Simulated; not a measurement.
# LaPtSi: crystal structure

LaPtSi (space group I4₁md, No. 109); a = 4.231 Å and c = 14.470 Å. The picture shows the structure after relaxing cell and atoms with PBEsol.

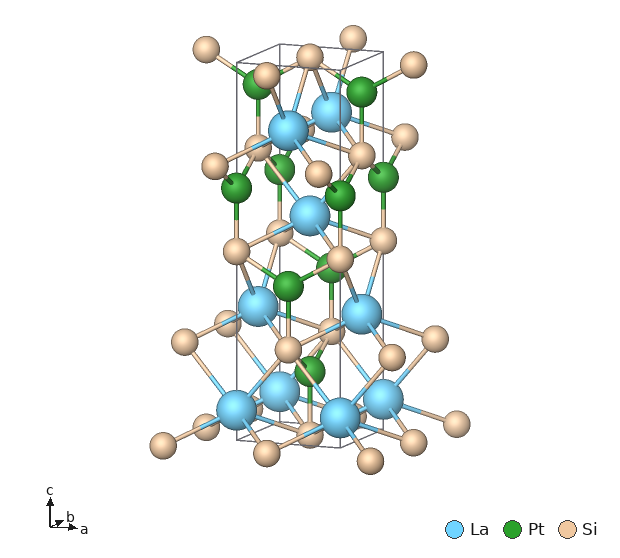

Thin lines mark the conventional cell. Atoms beyond the cell are drawn where they complete the neighbours of those inside.

**By how many Si atoms is La surrounded, and in which shape?** Six Si, at the corners of a trigonal prism, 3.21–3.24 Å away.

**How many Si atoms surround each Pt, and how are they arranged?** Three Si, in a flat triangle, 2.43 Å away.

The run (cell relaxation, PBEsol, LaSiPt, 6 atoms, k-mesh 14×14×14, cutoff 420 eV) took 96 s on 8 threads of Arm Neoverse V2, shared host.
